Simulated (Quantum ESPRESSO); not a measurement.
# ScCo2: which magnetic order is lowest

Aim: find out which collinear order of ScCo2 costs least.

Method: PW91; plane waves with GBRV 1.5 PBE potentials, no spin-orbit coupling, in Quantum ESPRESSO 7.5.

## Step 1: Set-up

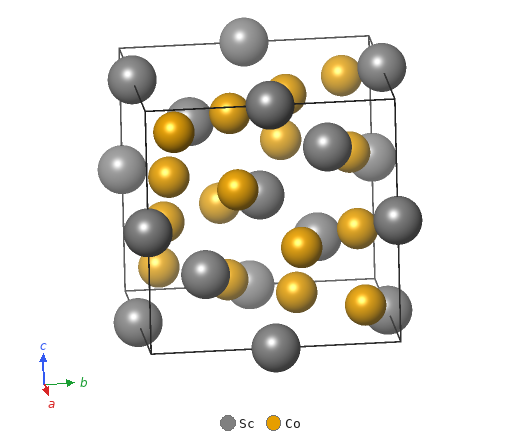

Start, viewed slightly off an axis; scandium grey, cobalt orange. This picture shows the conventional cell, with its axes. Some periodic images of atoms are drawn too.

The cell comes from the Crystallography Open Database.

The settings of this session are cheaper than careful work needs (see the inputs), so it shows what such settings give, not the properties of the crystal.

## Step 2: Run 1, typed as ferro ++++

The signs are those of the starting moments on the seeded atoms, the atoms that are given a moment.

File pw.in:

```
&CONTROL
  calculation = 'scf'
  prefix = 'pwscf'
  outdir = './tmp'
  pseudo_dir = './pseudo'
  disk_io = 'nowf'
/
&SYSTEM
  ibrav = 0
  nat = 6
  ntyp = 2
  ecutwfc = 40
  ecutrho = 280
  nbnd = 61
  input_dft = 'pw91'
  occupations = 'smearing'
  smearing = 'fd'
  degauss = 0.00734986
  nspin = 2
  starting_magnetization(1) = 0
  starting_magnetization(2) = 0.1176
/
&ELECTRONS
  conv_thr = 6d-11
  electron_maxstep = 150
  mixing_beta = 0.3
/
ATOMIC_SPECIES
Sc     44.9559 sc_pbe_v1.uspp.F.UPF
Co     58.9332 co_pbe_v1.2.uspp.F.UPF
CELL_PARAMETERS angstrom
   0.0000000000    3.4450000000    3.4450000000
   3.4450000000    0.0000000000    3.4450000000
   3.4450000000    3.4450000000    0.0000000000
ATOMIC_POSITIONS crystal
Sc      0.0000000000    0.0000000000    0.0000000000
Sc      0.2500000000    0.2500000000    0.2500000000
Co      0.6250000000    0.6250000000    0.6250000000
Co      0.1250000000    0.6250000000    0.6250000000
Co      0.6250000000    0.6250000000    0.1250000000
Co      0.6250000000    0.1250000000    0.6250000000
K_POINTS automatic
4 4 4 0 0 0
```

Command:

```sh
$ OMP_NUM_THREADS=1 mpirun -n 2 pw.x -nk 2 -in pw.in > pw.out
```

The log of the run:

```text
Program PWSCF v.7.5 starts

     IMPORTANT: XC functional enforced from input :
     Exchange-correlation= PW91
                           (   1   4   2   2   0   0   0)
     Any further DFT definition will be discarded
     Please, verify this is what you really want

     Message from routine setup:
     using ibrav=0 with symmetry is DISCOURAGED, use correct ibrav instead

     K-points division:     npool     =       2
     Subspace diagonalization in iterative solution of the eigenvalue problem:

     G-vector sticks info
     --------------------
     sticks:   dense  smooth     PW     G-vecs:    dense   smooth      PW
     Sum        1639     931    271                43655    18883    2975

     Using Slab Decomposition

     bravais-lattice index     =            0
     lattice parameter (alat)  =       9.2067  a.u.
     unit-cell volume          =     551.8160 (a.u.)^3
     number of atoms/cell      =            6
     number of atomic types    =            2
     number of electrons       =        90.00
     number of Kohn-Sham states=           61
     kinetic-energy cutoff     =      40.0000  Ry
     charge density cutoff     =     280.0000  Ry
     scf convergence threshold =      6.0E-11
     mixing beta               =       0.3000
     number of iterations used =            8  plain     mixing
     Exchange-correlation= PW91
                           (   1   4   2   2   0   0   0)

     celldm(1)=   9.206681  celldm(2)=   0.000000  celldm(3)=   0.000000
     celldm(4)=   0.000000  celldm(5)=   0.000000  celldm(6)=   0.000000

     crystal axes: (cart. coord. in units of alat)
               a(1) = (   0.000000   0.707107   0.707107 )
               a(2) = (   0.707107   0.000000   0.707107 )
               a(3) = (   0.707107   0.707107   0.000000 )

     reciprocal axes: (cart. coord. in units 2 pi/alat)
               b(1) = ( -0.707107  0.707107  0.707107 )
               b(2) = (  0.707107 -0.707107  0.707107 )
               b(3) = (  0.707107  0.707107 -0.707107 )

     PseudoPot. # 1 for Sc read from file:
     sc_pbe_v1.uspp.F.UPF
     Pseudo is Ultrasoft + core correction, Zval = 11.0
     Generated by new atomic code, or converted to UPF format
     Using radial grid of  849 points,  6 beta functions with:
                l(1) =   0
                l(2) =   0
                l(3) =   1
                l(4) =   1
                l(5) =   2
                l(6) =   2
     Q(r) pseudized with  6 coefficients,  rinner =    1.200   1.200   1.200
                                                       1.200   1.200

     PseudoPot. # 2 for Co read from file:
     co_pbe_v1.2.uspp.F.UPF
     Pseudo is Ultrasoft + core correction, Zval = 17.0
     Generated by new atomic code, or converted to UPF format
     Using radial grid of  863 points,  6 beta functions with:
                l(1) =   0
                l(2) =   0
                l(3) =   1
                l(4) =   1
                l(5) =   2
                l(6) =   2
     Q(r) pseudized with  8 coefficients,  rinner =    1.200   1.200   1.200
                                                       1.200   1.200

     atomic species   valence    mass     pseudopotential
     Sc               11.00    44.95590     Sc( 1.00)
     Co               17.00    58.93320     Co( 1.00)

     Starting magnetic structure
     atomic species   magnetization
     Sc              0.000
     Co              0.118

     48 Sym. Ops., with inversion, found (24 have fractional translation)

   Cartesian axes

     site n.     atom                  positions (alat units)
         1        Sc     tau(   1) = (   0.0000000   0.0000000   0.0000000  )
         2        Sc     tau(   2) = (   0.3535534   0.3535534   0.3535534  )
         3        Co     tau(   3) = (   0.8838835   0.8838835   0.8838835  )
         4        Co     tau(   4) = (   0.8838835   0.5303301   0.5303301  )
         5        Co     tau(   5) = (   0.5303301   0.5303301   0.8838835  )
         6        Co     tau(   6) = (   0.5303301   0.8838835   0.5303301  )

     number of k points=     8  Fermi-Dirac smearing, width (Ry)=  0.0073
                       cart. coord. in units 2pi/alat
        k(    1) = (   0.0000000   0.0000000   0.0000000), wk =   0.0156250
        k(    2) = (   0.1767767   0.1767767  -0.1767767), wk =   0.1250000
        k(    3) = (  -0.3535534  -0.3535534   0.3535534), wk =   0.0625000
        k(    4) = (   0.3535534   0.0000000   0.0000000), wk =   0.0937500
        k(    5) = (  -0.1767767  -0.5303301   0.5303301), wk =   0.3750000
        k(    6) = (   0.0000000  -0.3535534   0.3535534), wk =   0.1875000
        k(    7) = (  -0.7071068   0.0000000   0.0000000), wk =   0.0468750
        k(    8) = (  -0.7071068   0.3535534   0.0000000), wk =   0.0937500

     Dense  grid:    43655 G-vectors     FFT dimensions: (  60,  60,  60)

     Smooth grid:    18883 G-vectors     FFT dimensions: (  40,  40,  40)

     Check: negative core charge=   -0.000036
     Generating pointlists ...
     new r_m :   0.2418 (alat units)  2.2266 (a.u.) for type    1
     new r_m :   0.2062 (alat units)  1.8989 (a.u.) for type    2

     Initial potential from superposition of free atoms

     starting charge      85.9952, renormalised to      90.0000
     Starting wfcs are   78 randomized atomic wfcs

     Self-consistent Calculation

     iteration #  1     ecut=    40.00 Ry     beta= 0.30
     Davidson diagonalization with overlap
     ethr =  1.00E-02,  avg # of iterations =  2.1

     total energy              =   -1364.40869605 Ry
     estimated scf accuracy    <      53.49413140 Ry

     total magnetization       =     3.06 Bohr mag/cell
     absolute magnetization    =     3.96 Bohr mag/cell

     iteration #  2     ecut=    40.00 Ry     beta= 0.30
     Davidson diagonalization with overlap
     ethr =  1.00E-02,  avg # of iterations =  3.5

     total energy              =   -1382.59341180 Ry
     estimated scf accuracy    <      49.68194578 Ry

     total magnetization       =     0.33 Bohr mag/cell
     absolute magnetization    =     0.46 Bohr mag/cell

     iteration #  3     ecut=    40.00 Ry     beta= 0.30
     Davidson diagonalization with overlap
     ethr =  1.00E-02,  avg # of iterations =  2.0

     total energy              =   -1385.06610265 Ry
     estimated scf accuracy    <       8.78538028 Ry

     total magnetization       =     2.01 Bohr mag/cell
     absolute magnetization    =     2.81 Bohr mag/cell

     [... further iterations left out ...]

     iteration # 24     ecut=    40.00 Ry     beta= 0.30
     Davidson diagonalization with overlap
     ethr =  4.69E-11,  avg # of iterations =  2.1

     total energy              =   -1383.46318254 Ry
     estimated scf accuracy    <          1.5E-09 Ry

     total magnetization       =     3.68 Bohr mag/cell
     absolute magnetization    =     5.96 Bohr mag/cell

     iteration # 25     ecut=    40.00 Ry     beta= 0.30
     Davidson diagonalization with overlap
     ethr =  1.69E-12,  avg # of iterations =  2.5

     total energy              =   -1383.46318247 Ry
     estimated scf accuracy    <          2.2E-10 Ry

     total magnetization       =     3.68 Bohr mag/cell
     absolute magnetization    =     5.96 Bohr mag/cell

     iteration # 26     ecut=    40.00 Ry     beta= 0.30
     Davidson diagonalization with overlap
     ethr =  2.49E-13,  avg # of iterations =  2.1

     total energy              =   -1383.46318246 Ry
     estimated scf accuracy    <          6.8E-11 Ry

     total magnetization       =     3.68 Bohr mag/cell
     absolute magnetization    =     5.96 Bohr mag/cell

     iteration # 27     ecut=    40.00 Ry     beta= 0.30
     Davidson diagonalization with overlap
     ethr =  1.00E-13,  avg # of iterations =  2.1

     Magnetic moment per site  (integrated on atomic sphere of radius R)
     atom   1 (R=0.242)  charge=  9.3312  magn= -0.2856
     atom   2 (R=0.242)  charge=  9.3312  magn= -0.2856
     atom   3 (R=0.206)  charge= 15.5059  magn=  1.2028
     atom   4 (R=0.206)  charge= 15.5059  magn=  1.2028
     atom   5 (R=0.206)  charge= 15.5059  magn=  1.2028
     atom   6 (R=0.206)  charge= 15.5059  magn=  1.2028

     End of self-consistent calculation

     [... lines left out ...]
     the Fermi energy is    15.5504 ev

!    total energy              =   -1383.46318245 Ry
     estimated scf accuracy    <          1.7E-11 Ry
     smearing contrib. (-TS)   =      -0.01658981 Ry
     internal energy E=F+TS    =   -1383.44659264 Ry

     The total energy is F=E-TS. E is the sum of the following terms:
     one-electron contribution =    -835.09084133 Ry
     hartree contribution      =     463.78106714 Ry
     xc contribution           =    -158.16926806 Ry
     ewald contribution        =    -853.96755038 Ry

     total magnetization       =     3.68 Bohr mag/cell
     absolute magnetization    =     5.96 Bohr mag/cell

     convergence has been achieved in  27 iterations

=------------------------------------------------------------------------------=
   JOB DONE.
=------------------------------------------------------------------------------=
```

Run time: 78 s. Hardware: 2 MPI ranks of Arm Neoverse V1, shared host; peak memory 0.34 GiB.

Spin moment in the atom's sphere by atom:

```tsv
atom	spin moment in the atom's sphere (μB)
Sc1	-0.29
Sc2	-0.29
Co3	1.20
Co4	1.20
Co5	1.20
Co6	1.20
```

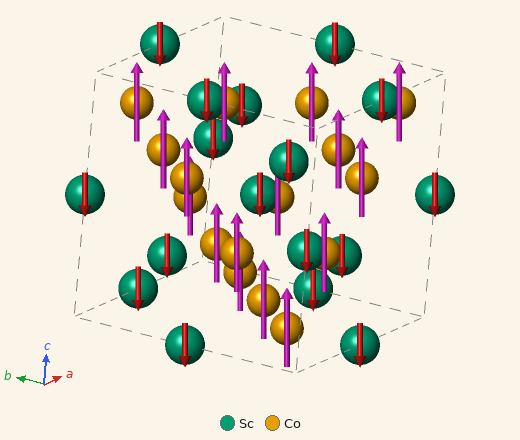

Spin moment in the atom's sphere as arrows, the longest 1.20 μB. Up and down stand for the sign. Arrows give size and sign along the axis of quantisation, drawn up and down the page. Each arrow also spans its atom, so small moments look longer than they are. The two directions have two colours. Some periodic images of atoms are drawn too.

Numbers from this step:

* smearing term TS: 0.2257 eV
* magnetization: 3.682 μB
* absolute magnetization: 5.963 μB
* final state: ferrimagnetic

## Step 3: Run 2 (antiferro ++−−)

File pw.in:

```
&CONTROL
  calculation = 'scf'
  prefix = 'pwscf'
  outdir = './tmp'
  pseudo_dir = './pseudo'
  disk_io = 'nowf'
/
&SYSTEM
  ibrav = 0
  nat = 6
  ntyp = 3
  ecutwfc = 40
  ecutrho = 280
  nbnd = 57
  input_dft = 'pw91'
  occupations = 'smearing'
  smearing = 'fd'
  degauss = 0.00734986
  nspin = 2
  starting_magnetization(1) = 0
  starting_magnetization(2) = 0.1176
  starting_magnetization(3) = -0.1176
/
&ELECTRONS
  conv_thr = 6d-11
  electron_maxstep = 150
  mixing_beta = 0.3
/
ATOMIC_SPECIES
Sc     44.9559 sc_pbe_v1.uspp.F.UPF
Co1    58.9332 co_pbe_v1.2.uspp.F.UPF
Co2    58.9332 co_pbe_v1.2.uspp.F.UPF
CELL_PARAMETERS angstrom
   0.0000000000    3.4450000000    3.4450000000
   3.4450000000    0.0000000000    3.4450000000
   3.4450000000    3.4450000000    0.0000000000
ATOMIC_POSITIONS crystal
Sc      0.0000000000    0.0000000000    0.0000000000
Sc      0.2500000000    0.2500000000    0.2500000000
Co1     0.6250000000    0.6250000000    0.6250000000
Co1     0.1250000000    0.6250000000    0.6250000000
Co2     0.6250000000    0.6250000000    0.1250000000
Co2     0.6250000000    0.1250000000    0.6250000000
K_POINTS automatic
4 4 4 0 0 0
```

The log of the run:

```text
[banner, memory and clock lines left out]
Program PWSCF v.7.5 starts

     IMPORTANT: XC functional enforced from input :
     Exchange-correlation= PW91
                           (   1   4   2   2   0   0   0)
     Any further DFT definition will be discarded
     Please, verify this is what you really want

     Message from routine setup:
     using ibrav=0 with symmetry is DISCOURAGED, use correct ibrav instead

     bravais-lattice index     =            0
     lattice parameter (alat)  =       9.2067  a.u.
     unit-cell volume          =     551.8160 (a.u.)^3
     number of atoms/cell      =            6
     number of atomic types    =            3
     number of electrons       =        90.00
     number of Kohn-Sham states=           57
     kinetic-energy cutoff     =      40.0000  Ry
     charge density cutoff     =     280.0000  Ry
     scf convergence threshold =      6.0E-11
     mixing beta               =       0.3000
     number of iterations used =            8  plain     mixing
     Exchange-correlation= PW91
                           (   1   4   2   2   0   0   0)

     celldm(1)=   9.206681  celldm(2)=   0.000000  celldm(3)=   0.000000
     celldm(4)=   0.000000  celldm(5)=   0.000000  celldm(6)=   0.000000

     crystal axes: (cart. coord. in units of alat)
               a(1) = (   0.000000   0.707107   0.707107 )
               a(2) = (   0.707107   0.000000   0.707107 )
               a(3) = (   0.707107   0.707107   0.000000 )

     reciprocal axes: (cart. coord. in units 2 pi/alat)
               b(1) = ( -0.707107  0.707107  0.707107 )
               b(2) = (  0.707107 -0.707107  0.707107 )
               b(3) = (  0.707107  0.707107 -0.707107 )

     PseudoPot. # 1 for Sc read from file:
     sc_pbe_v1.uspp.F.UPF
     Pseudo is Ultrasoft + core correction, Zval = 11.0

     PseudoPot. # 2 for Co read from file:
     co_pbe_v1.2.uspp.F.UPF
     Pseudo is Ultrasoft + core correction, Zval = 17.0

     PseudoPot. # 3 for Co read from file:
     co_pbe_v1.2.uspp.F.UPF
     Pseudo is Ultrasoft + core correction, Zval = 17.0

     atomic species   valence    mass     pseudopotential
     Sc               11.00    44.95590     Sc( 1.00)
     Co1              17.00    58.93320     Co( 1.00)
     Co2              17.00    58.93320     Co( 1.00)

     Starting magnetic structure
     atomic species   magnetization
     Sc              0.000
     Co1             0.118
     Co2            -0.118

      8 Sym. Ops., with inversion, found ( 4 have fractional translation)

   Cartesian axes

     site n.     atom                  positions (alat units)
         1        Sc     tau(   1) = (   0.0000000   0.0000000   0.0000000  )
         2        Sc     tau(   2) = (   0.3535534   0.3535534   0.3535534  )
         3        Co1    tau(   3) = (   0.8838835   0.8838835   0.8838835  )
         4        Co1    tau(   4) = (   0.8838835   0.5303301   0.5303301  )
         5        Co2    tau(   5) = (   0.5303301   0.5303301   0.8838835  )
         6        Co2    tau(   6) = (   0.5303301   0.8838835   0.5303301  )

     number of k points=    18  Fermi-Dirac smearing, width (Ry)=  0.0073
                       cart. coord. in units 2pi/alat
        k(    1) = (   0.0000000   0.0000000   0.0000000), wk =   0.0156250
        k(    2) = (   0.1767767   0.1767767  -0.1767767), wk =   0.0625000
        k(    3) = (  -0.3535534  -0.3535534   0.3535534), wk =   0.0312500
        k(    4) = (   0.3535534   0.0000000   0.0000000), wk =   0.0312500
        k(    5) = (  -0.1767767  -0.5303301   0.5303301), wk =   0.0625000
        [... 13 further k-points ...]

     Dense  grid:    43655 G-vectors     FFT dimensions: (  60,  60,  60)

     Smooth grid:    18883 G-vectors     FFT dimensions: (  40,  40,  40)

     Check: negative core charge=   -0.000036
     Generating pointlists ...
     new r_m :   0.2418 (alat units)  2.2266 (a.u.) for type    1
     new r_m :   0.2062 (alat units)  1.8989 (a.u.) for type    2
     new r_m :   0.2062 (alat units)  1.8989 (a.u.) for type    3

     Initial potential from superposition of free atoms

     starting charge      85.9952, renormalised to      90.0000
     Starting wfcs are   78 randomized atomic wfcs

     Self-consistent Calculation

     iteration #  1     ecut=    40.00 Ry     beta= 0.30
     Davidson diagonalization with overlap
     ethr =  1.00E-02,  avg # of iterations =  2.0

     total energy              =   -1364.11879422 Ry
     estimated scf accuracy    <      54.06540982 Ry

     total magnetization       =     0.01 Bohr mag/cell
     absolute magnetization    =     4.81 Bohr mag/cell

     iteration #  2     ecut=    40.00 Ry     beta= 0.30
     Davidson diagonalization with overlap
     ethr =  1.00E-02,  avg # of iterations =  4.8

     total energy              =   -1382.63867157 Ry
     estimated scf accuracy    <      50.22254803 Ry

     total magnetization       =     0.00 Bohr mag/cell
     absolute magnetization    =     0.45 Bohr mag/cell

     [... further iterations left out ...]

     iteration # 47     ecut=    40.00 Ry     beta= 0.30
     Davidson diagonalization with overlap
     ethr =  1.46E-12,  avg # of iterations =  2.3

     total energy              =   -1383.44896618 Ry
     estimated scf accuracy    <          2.6E-10 Ry

     total magnetization       =     0.00 Bohr mag/cell
     absolute magnetization    =     0.00 Bohr mag/cell

     iteration # 48     ecut=    40.00 Ry     beta= 0.30
     Davidson diagonalization with overlap
     ethr =  2.89E-13,  avg # of iterations =  2.3

     Magnetic moment per site  (integrated on atomic sphere of radius R)
     atom   1 (R=0.242)  charge=  9.3210  magn= -0.0000
     atom   2 (R=0.242)  charge=  9.3210  magn= -0.0000
     atom   3 (R=0.206)  charge= 15.5204  magn= -0.0001
     atom   4 (R=0.206)  charge= 15.5204  magn= -0.0001
     atom   5 (R=0.206)  charge= 15.5204  magn=  0.0001
     atom   6 (R=0.206)  charge= 15.5204  magn=  0.0001

     End of self-consistent calculation

     [... lines left out ...]
     the Fermi energy is    15.3667 ev

!    total energy              =   -1383.44896618 Ry
     estimated scf accuracy    <          2.9E-11 Ry
     smearing contrib. (-TS)   =      -0.01975056 Ry
     internal energy E=F+TS    =   -1383.42921562 Ry

     The total energy is F=E-TS. E is the sum of the following terms:
     one-electron contribution =    -835.50487949 Ry
     hartree contribution      =     464.08265711 Ry
     xc contribution           =    -158.03944286 Ry
     ewald contribution        =    -853.96755038 Ry

     total magnetization       =     0.00 Bohr mag/cell
     absolute magnetization    =     0.00 Bohr mag/cell

     convergence has been achieved in  48 iterations
```

It took 4.8 min on 2 MPI ranks; peak memory 0.4 GiB; 9.6 min of CPU time.

Spin moment in the atom's sphere by atom:

```tsv
atom	spin moment in the atom's sphere (μB)
Sc1	0.0000
Sc2	0.0000
Co3	-0.0001
Co4	-0.0001
Co5	0.0001
Co6	0.0001
```

This step gave:

| Property | Result |
| --- | --- |
| smearing term TS | 0.2687 eV |
| magnetization | 0 μB |
| absolute magnetization | 0 μB |
| final state | non-magnetic |

(Continued in part 2 of 2.)

[Logs and program files are shortened in this print: banners, set-up blocks, solver, clock and traceback lines can be left out without a mark of their own.]

[Logs are printed without paths, hosts, clocks, repeated set-up lines and the standing remarks that a program may print on its own settings, such as how far it seeks lower states.]

[Hosts, paths, dates, database ids (printed as entryN), source tags and the programs' standing remarks are cut or masked in the printed files.]

[Where a cell is said to come from a database of computed structures, the database is the Materials Project.]
